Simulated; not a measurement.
# CH₄BOSb: a spread of methods and bases

How do the results and run time of CH₄BOSb respond when the settings are drawn wide?

The runs use an electronic-structure code, Gaussian basis; the settings change from run to run.

## Step 1: The molecule

The structure was relaxed beforehand with PBE0-D4 in a triple-zeta def2 set. Sb takes a core potential in def2 sets; no spin-orbit term is included.

8 atoms, charge 0, spin multiplicity 1.

Atoms are counted from 1 here; the program's logs count them from 0.

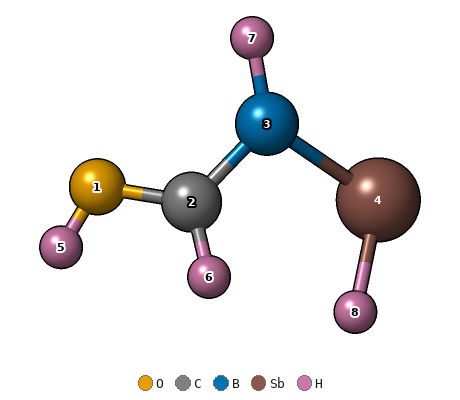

The structure; oxygen amber, carbon grey, boron blue, antimony brown, hydrogen pink; atoms are numbered from 1 in the order of the file.

## Step 2: wB97X-V/def2-TZVPP

Set apart from the defaults: high accuracy.

Contents of in.yaml:

```yaml
crystal:
  periodic: [false, false, false]
  atoms:
    - {symbol: O, position_ang: [-0.333901, 1.492649, -0.878542]}
    - {symbol: C, position_ang: [-0.151544, 0.519836, 0.014360]}
    - {symbol: B, position_ang: [1.153119, -0.181731, 0.176251]}
    - {symbol: Sb, position_ang: [0.506300, -2.197865, 0.206800]}
    - {symbol: H, position_ang: [-1.262208, 1.746139, -0.926715]}
    - {symbol: H, position_ang: [-1.038339, 0.261611, 0.592897]}
    - {symbol: H, position_ang: [2.209193, 0.191781, -0.226430]}
    - {symbol: H, position_ang: [-0.990519, -1.889622, 0.985579]}
basis:
  gaussian: {orbitals: def2-TZVPP}
hamiltonian: {xc: {name: wB97X-V}}
accuracy: high
```

Run with:

```console
$ dft run in.yaml --threads 2 --pin off --events-out ev --progress --plain --max-ram 4352MiB
```

Standard output:

```text
Functional definition: wB97X-V
  name "wB97X-V"
  cite "Mardirossian & Head-Gordon, Phys. Chem. Chem. Phys. 16, 9904 (2014) doi:10.1039/C3CP54374A"
  cite "Becke, J. Chem. Phys. 107, 8554 (1997) doi:10.1063/1.475007"
  cite "Vydrov & Van Voorhis, J. Chem. Phys. 133, 244103 (2010) doi:10.1063/1.3521275"
  parameter omega = 0.3/bohr
  parameter cx = 0.167
  parameter cx1 = 0.603
  parameter cx2 = 1.194
  parameter css0 = 0.556
  parameter css1 = -0.257
  parameter cos0 = 1.219
  parameter cos1 = -1.850
  parameter b = 6.0
  parameter c = 0.01
  exchange = spin_sum(e_x_unif_sr(omega)*poly(b97_u_x, 1 - cx, cx1, cx2)) + cx*exact_x_sr(omega) + exact_x_lr(omega)
  correlation = spin_sum(e_c_pw_same_spin*poly(b97_u_same, css0, css1))
      + integral(e_c_pw_opposite_spin*poly(b97_u_opposite, cos0, cos1)) + vv10(b, c)
3638 factors; integrals over basis functions are off by at most 4.1e-9 eV
482 factors; integrals over basis functions are off by at most 2.0e-9 eV
mean field evaluation 1: about -10356.0004 eV, gradient 4.6e1 eV
mean field evaluation 2: about -10353.6939 eV, gradient 5.7e1 eV
mean field evaluation 4: about -10360.9480 eV, gradient 2.0e0 eV
mean field evaluation 8: about -10361.0538 eV, gradient 2.8e-1 eV
mean field evaluation 16: about -10361.0546 eV, gradient 1.5e-3 eV
mean field evaluation 32: about -10361.0546 eV, gradient 1.7e-8 eV
mean field -10361.05462812 eV, -380.7617346082 hartree, gradient 1.7e-8 eV, S^2 0.000000; 0 other end points of the search recorded, 0 dependent functions left out
reference -10361.05462794 eV, -380.7617346016 hartree; 23, 23 occupied and 176, 176 virtual orbitals, 3638 factors
Total energy: -10361.05462794 eV, -380.7617346016 hartree
```

It took 56 s on 2 threads of Arm Neoverse V2, shared host; peak memory 1.4 GiB.

## Step 3: CAM-B3LYP/def2-TZVP

Options: unrestricted orbitals, a point charge of 1.00 e beside it.

Changes to in.yaml since step 2:

```diff
@@ -12,4 +12,5 @@
 basis:
-  gaussian: {orbitals: def2-TZVPP}
-hamiltonian: {xc: {name: wB97X-V}}
-accuracy: high
+  gaussian: {orbitals: def2-TZVP, point_charges: [{charge: 1.00, position_ang: [7.032, 0.137, -0.142]}]}
+magnetization: {spin_polarized: true, initial_magnetization: 0}
+hamiltonian: {xc: {name: CAM-B3LYP}}
+output: {forces: true}
```

Same command.

Standard output (excerpt; [...] marks lines left out):

```text
Functional definition: CAM-B3LYP
  name "CAM-B3LYP"
  cite "Yanai, Tew & Handy, Chem. Phys. Lett. 393, 51 (2004) doi:10.1016/j.cplett.2004.06.011"
  cite "Iikura, Tsuneda, Yanai & Hirao, J. Chem. Phys. 115, 3540 (2001) doi:10.1063/1.1383587"
  cite "Becke, Phys. Rev. A 38, 3098 (1988) doi:10.1103/PhysRevA.38.3098"
  cite "Lee, Yang & Parr, Phys. Rev. B 37, 785 (1988) doi:10.1103/PhysRevB.37.785"
  cite "Vosko, Wilk & Nusair, Can. J. Phys. 58, 1200 (1980) doi:10.1139/p80-159"
[...]
  # Exact exchange under (alpha + beta erf(omega r))/r, Becke's under what is left of 1/r.
[...]
1112 factors; their error is unknown
288 factors; integrals over basis functions are off by at most 2.5e-5 eV
[...]
mean field -10360.89638891 eV, -380.7559194245 hartree, gradient 7.0e-6 eV, S^2 0.000000; 2 other end points of the search recorded, 0 dependent functions left out
[...]
reference -10360.89650772 eV, -380.7559237909 hartree; 23, 23 occupied and 144, 144 virtual orbitals, 1112 factors
Total energy: -10360.89650772 eV, -380.7559237909 hartree
Atom 0 at    -0.333901     1.492649    -0.878542 Å, force     0.037903    -0.109549     0.129705 eV/Å
Atom 1 at    -0.151544     0.519836     0.014360 Å, force     0.158399     0.004116    -0.005823 eV/Å
Atom 2 at     1.153119    -0.181731     0.176251 Å, force    -0.207600    -0.143572    -0.002548 eV/Å
Atom 3 at     0.506300    -2.197865     0.206800 Å, force    -0.079575     0.132485     0.102132 eV/Å
Atom 4 at    -1.262208     1.746139    -0.926715 Å, force    -0.075004     0.084139    -0.057145 eV/Å
Atom 5 at    -1.038339     0.261611     0.592897 Å, force     0.103879     0.041670    -0.082757 eV/Å
Atom 6 at     2.209193     0.191781    -0.226430 Å, force    -0.028205     0.047497    -0.012088 eV/Å
Atom 7 at    -0.990519    -1.889622     0.985579 Å, force     0.153541    -0.056082    -0.072128 eV/Å
Dipole moment:    -0.776959     0.204573     0.012569 e Å
```

Run time: 14 s. Hardware: 2 threads of Arm Neoverse V2, shared host; peak memory 0.7 GiB.

Largest force 0.252 eV/Å, dipole 3.86 D, ⟨S²⟩ 0.000.

## Step 4: CAM-B3LYP/def2-TZVP

This run has D4 dispersion.

Changes to in.yaml since step 3:

```diff
@@ -12,5 +12,4 @@
 basis:
-  gaussian: {orbitals: def2-TZVP, point_charges: [{charge: 1.00, position_ang: [7.032, 0.137, -0.142]}]}
-magnetization: {spin_polarized: true, initial_magnetization: 0}
-hamiltonian: {xc: {name: CAM-B3LYP}}
+  gaussian: {orbitals: def2-TZVP}
+hamiltonian: {xc: {name: CAM-B3LYP}, dispersion: d4}
 output: {forces: true}
```

Same command.

Standard output (excerpt; [...] marks lines left out):

```text
Functional definition: CAM-B3LYP
  name "CAM-B3LYP"
  cite "Yanai, Tew & Handy, Chem. Phys. Lett. 393, 51 (2004) doi:10.1016/j.cplett.2004.06.011"
  cite "Iikura, Tsuneda, Yanai & Hirao, J. Chem. Phys. 115, 3540 (2001) doi:10.1063/1.1383587"
  cite "Becke, Phys. Rev. A 38, 3098 (1988) doi:10.1103/PhysRevA.38.3098"
  cite "Lee, Yang & Parr, Phys. Rev. B 37, 785 (1988) doi:10.1103/PhysRevB.37.785"
  cite "Vosko, Wilk & Nusair, Can. J. Phys. 58, 1200 (1980) doi:10.1139/p80-159"
[...]
  # Exact exchange under (alpha + beta erf(omega r))/r, Becke's under what is left of 1/r.
[...]
1112 factors; their error is unknown
288 factors; integrals over basis functions are off by at most 2.5e-5 eV
[...]
mean field -10360.72028573 eV, -380.7494477523 hartree, gradient 7.9e-5 eV, S^2 0.000000; 0 other end points of the search recorded, 0 dependent functions left out
[...]
reference -10360.72040592 eV, -380.7494521690 hartree; 23, 23 occupied and 144, 144 virtual orbitals, 1112 factors
Total energy: -10360.87080470 eV, -380.7549792222 hartree
Atom 0 at    -0.333901     1.492649    -0.878542 Å, force    -0.021444     0.018439     0.014209 eV/Å
Atom 1 at    -0.151544     0.519836     0.014360 Å, force     0.151293    -0.200779     0.114154 eV/Å
Atom 2 at     1.153119    -0.181731     0.176251 Å, force    -0.101590    -0.018852    -0.090368 eV/Å
Atom 3 at     0.506300    -2.197865     0.206800 Å, force    -0.040448     0.163635     0.053393 eV/Å
Atom 4 at    -1.262208     1.746139    -0.926715 Å, force    -0.029409     0.048062    -0.039240 eV/Å
Atom 5 at    -1.038339     0.261611     0.592897 Å, force     0.088779     0.053415    -0.073411 eV/Å
Atom 6 at     2.209193     0.191781    -0.226430 Å, force    -0.121980    -0.022323     0.053286 eV/Å
Atom 7 at    -0.990519    -1.889622     0.985579 Å, force     0.074800    -0.041596    -0.032022 eV/Å
Dipole moment:    -0.543093     0.257882     0.008570 e Å
```

It took 3.9 s on 2 threads of Arm Neoverse V2, shared host; peak memory 0.4 GiB.

Largest force 0.276 eV/Å, dipole 2.89 D.

## Step 5: BHLYP/def2-SVPD

Set apart from the defaults: a grid of angular degree 11.

Changes to in.yaml since step 4:

```diff
@@ -12,4 +12,4 @@
 basis:
-  gaussian: {orbitals: def2-TZVP}
-hamiltonian: {xc: {name: CAM-B3LYP}, dispersion: d4}
+  gaussian: {orbitals: def2-SVPD, final_grid: {core_spheres: 5, valence_spheres: 4, degree: 11}}
+hamiltonian: {xc: {name: BHLYP}}
 output: {forces: true}
```

The command is unchanged.

Standard output (excerpt; [...] marks lines left out):

```text
Functional definition: BHLYP
  name "BHLYP"
  cite "Becke, J. Chem. Phys. 98, 1372 (1993) doi:10.1063/1.464304"
  cite "Becke, Phys. Rev. A 38, 3098 (1988) doi:10.1103/PhysRevA.38.3098"
  cite "Lee, Yang & Parr, Phys. Rev. B 37, 785 (1988) doi:10.1103/PhysRevB.37.785"
[...]
1354 factors; integrals over basis functions are off by at most 1.1e-3 eV
[...]
mean field -10354.54152786 eV, -380.5223825884 hartree, gradient 3.5e-5 eV, S^2 0.000000; 0 other end points of the search recorded, 0 dependent functions left out
[...]
reference -10354.54170234 eV, -380.5223890006 hartree; 23, 23 occupied and 104, 104 virtual orbitals, 1354 factors
Total energy: -10354.54170234 eV, -380.5223890006 hartree
Atom 0 at    -0.333901     1.492649    -0.878542 Å, force    -0.489715    -0.147824     0.240887 eV/Å
Atom 1 at    -0.151544     0.519836     0.014360 Å, force     0.008658     0.069709    -0.144330 eV/Å
Atom 2 at     1.153119    -0.181731     0.176251 Å, force     0.034577     0.143020    -0.005868 eV/Å
Atom 3 at     0.506300    -2.197865     0.206800 Å, force    -0.088169    -0.090113     0.012573 eV/Å
Atom 4 at    -1.262208     1.746139    -0.926715 Å, force     0.416113     0.010732    -0.070753 eV/Å
Atom 5 at    -1.038339     0.261611     0.592897 Å, force     0.090892     0.084064    -0.060894 eV/Å
Atom 6 at     2.209193     0.191781    -0.226430 Å, force    -0.017060    -0.000792     0.021552 eV/Å
Atom 7 at    -0.990519    -1.889622     0.985579 Å, force     0.044703    -0.068795     0.006834 eV/Å
Dipole moment:    -0.530071     0.231665     0.032534 e Å
```

It took 2.2 s on 2 threads of Arm Neoverse V2, shared host; peak memory 0.28 GiB.

Largest force 0.565 eV/Å, dipole 2.78 D.

## Step 6: RPBE/def2-mTZVP

This run has multiplicity 3, coordinates scaled by 0.92, D3(BJ) dispersion.

Contents of in.yaml:

```yaml
crystal:
  periodic: [false, false, false]
  atoms:
    - {symbol: O, position_ang: [-0.307189, 1.373237, -0.808258]}
    - {symbol: C, position_ang: [-0.139420, 0.478249, 0.013211]}
    - {symbol: B, position_ang: [1.060869, -0.167193, 0.162151]}
    - {symbol: Sb, position_ang: [0.465796, -2.022036, 0.190256]}
    - {symbol: H, position_ang: [-1.161232, 1.606448, -0.852578]}
    - {symbol: H, position_ang: [-0.955272, 0.240682, 0.545466]}
    - {symbol: H, position_ang: [2.032458, 0.176439, -0.208315]}
    - {symbol: H, position_ang: [-0.911277, -1.738452, 0.906733]}
basis:
  gaussian: {orbitals: def2-mTZVP}
magnetization: {spin_polarized: true, initial_magnetization: 2}
hamiltonian: {xc: {name: RPBE}, dispersion: d3bj}
output: {forces: true}
```

The command is unchanged.

Standard output (excerpt; [...] marks lines left out):

```text
Functional definition: RPBE
  name "RPBE"
  cite "Hammer, Hansen & Nørskov, Phys. Rev. B 59, 7413 (1999) doi:10.1103/PhysRevB.59.7413"
  cite "Perdew, Burke & Ernzerhof, Phys. Rev. Lett. 77, 3865 (1996) doi:10.1103/PhysRevLett.77.3865"
[...]
1058 factors; their error is unknown
[...]
mean field -10360.30501871 eV, -380.7341869708 hartree, gradient 1.5e-5 eV, S^2 2.006231; 4 other end points of the search recorded, 0 dependent functions left out
[...]
reference -10360.30506128 eV, -380.7341885351 hartree; 24, 22 occupied and 86, 88 virtual orbitals, 1058 factors
Total energy: -10361.47475279 eV, -380.7771739053 hartree
Atom 0 at    -0.307189     1.373237    -0.808258 Å, force     3.892630     4.792247    -5.633967 eV/Å
Atom 1 at    -0.139420     0.478249     0.013211 Å, force     0.519099    -0.613682     3.303750 eV/Å
Atom 2 at     1.060869    -0.167193     0.162151 Å, force     2.958927     1.939332     1.236025 eV/Å
Atom 3 at     0.465796    -2.022036     0.190256 Å, force     1.533643    -8.455602    -0.952850 eV/Å
Atom 4 at    -1.161232     1.606448    -0.852578 Å, force    -5.722659     1.996945    -0.603809 eV/Å
Atom 5 at    -0.955272     0.240682     0.545466 Å, force    -3.355724    -0.966386     2.217836 eV/Å
Atom 6 at     2.032458     0.176439    -0.208315 Å, force     2.717743     0.935341    -0.855118 eV/Å
Atom 7 at    -0.911277    -1.738452     0.906733 Å, force    -2.543658     0.371804     1.288133 eV/Å
Dipole moment:    -0.545444     0.565543    -0.078730 e Å
```

It took 4.6 s on 2 threads of Arm Neoverse V2, shared host.

Largest force 8.646 eV/Å, dipole 3.79 D, ⟨S²⟩ 2.006.

(Part 1 of 2 ends here.)
